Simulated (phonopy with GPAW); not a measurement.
# How the atoms of SnO vibrate

Romarchite (SnO), tetragonal, space group P4/nmm (No. 129); a = 3.766 Å and c = 4.637 Å. The arrows show how the atoms move in two of the vibrations at the zone centre; half a period later all arrows turn round. Modes computed with LDA in GPAW and phonopy from the forces in 1 × 1 × 1 supercells with displaced atoms (8 × 8 × 6 k-points for the unit cell).

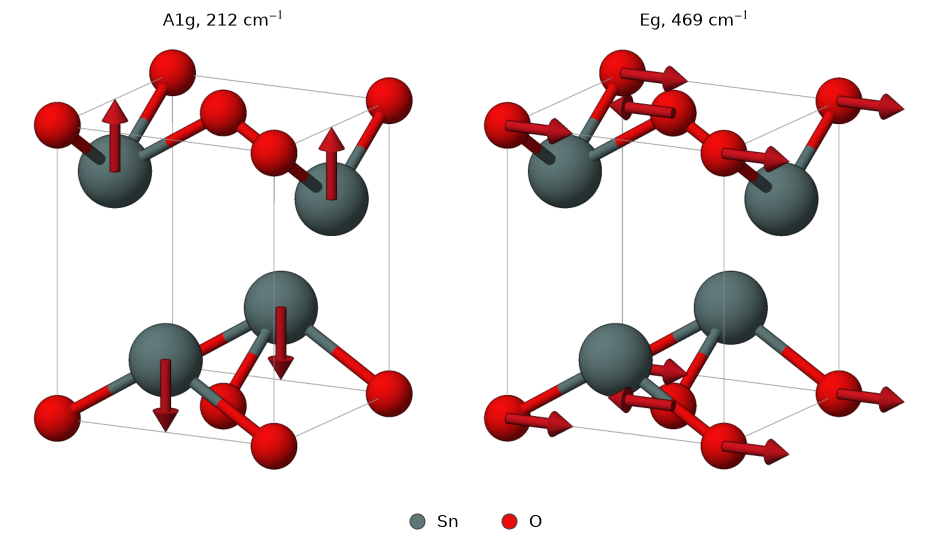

The A1g mode at 212 cm⁻¹: only Sn atoms move. The Eg mode at 469 cm⁻¹ is twofold, so the motion can also point elsewhere; in it only O atoms move.

Cost of the run (GPAW, forces on displaced supercells, LDA, SnO, 4 atoms, k-mesh 8×8×6, supercell 1×1×1): 2.4 min of wall time on 4 MPI ranks of Arm Neoverse V2, shared host.
